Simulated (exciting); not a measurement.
GaP

```xyz
8
Lattice="5.4505 0.0000 0.0000 0.0000 0.0000 -5.4505 0.0000 5.4505 0.0000" Properties=species:S:1:pos:R:3 pbc="T T T"
Ga    2.7252    0.0000   -2.7252
Ga    0.0000    2.7252   -2.7252
Ga    0.0000    0.0000    0.0000
Ga    2.7252    2.7252    0.0000
P     4.0879    1.3626   -4.0879
P     1.3626    4.0879   -4.0879
P     1.3626    1.3626   -1.3626
P     4.0879    4.0879   -1.3626
```

Space group F-43m.

The calculation used exciting sodium, exciting Kohn-Sham DFT of a periodic cell, r2SCAN, all-electron LAPW+lo, shipped species files.

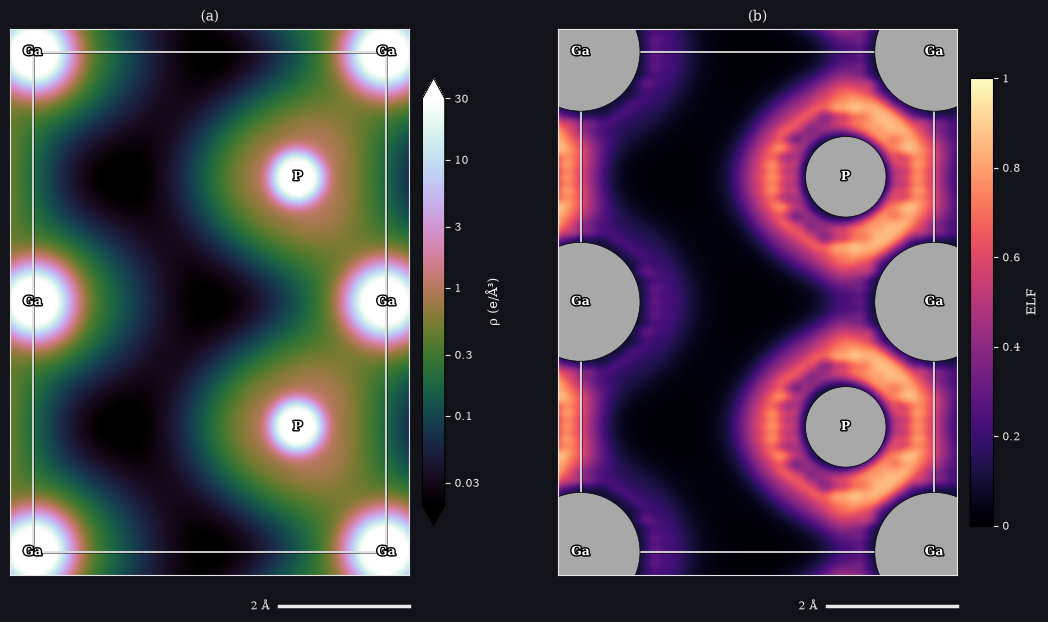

Figure 1. (a) electron density; (b) electron localisation function on the (101) plane of the conventional cell. Grey discs cover the atomic cores in the ELF map.

Question: What do the fields say about this system?

Answer: The section cuts through Ga and P sites.
Ga–P (2.36 Å): the density is about 0.56 e/Å³ at the midpoint; the ELF peaks at about 0.85 between the atoms; localised, covalent bonding.
Between the atoms the lowest density in this plane is 0.02 e/Å³.

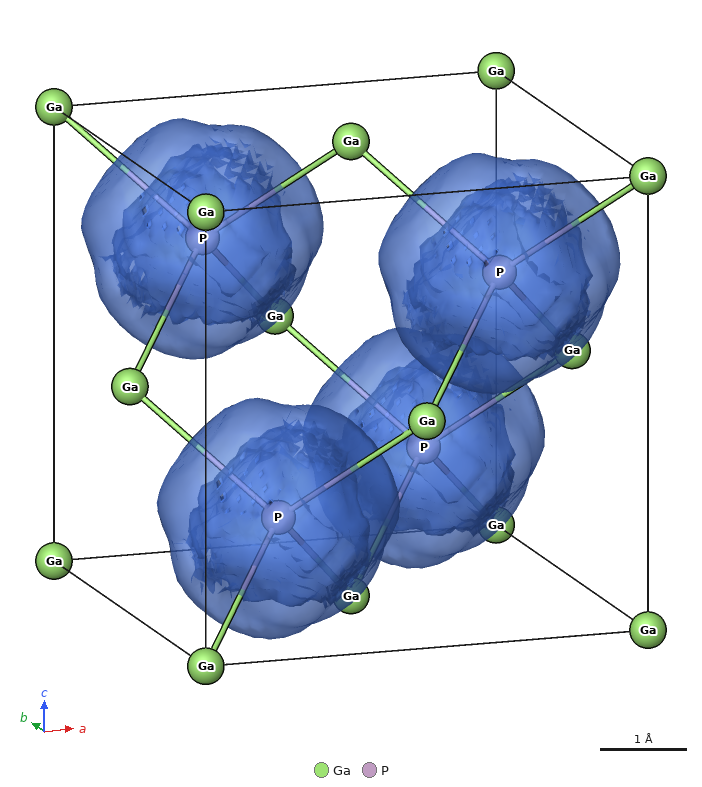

Figure 2. Isosurface of the ELF at 0.6 (blue), seen slightly off an axis. Core shells and regions of very low density are left out. Sticks mark near contacts.

Question: Where are the electrons localised?

Answer: The ELF exceeds this value in four regions on P in which the atom's valence shell and bonds are merged, counted in one cell of 8 atoms. Any copies at cell faces, edges or corners count once.

Question: Does the calculation give a band gap?

Answer: It is gapped, with a Kohn–Sham gap of 1.9 eV on the k-point mesh (the band edges may lie off the mesh, which would make the gap smaller).

Time and hardware: the r2SCAN single point behind this (2 atoms in its input) took 3.7 min of wall time on one thread of Arm Neoverse V2. The host was shared with other jobs, which can slow a run.
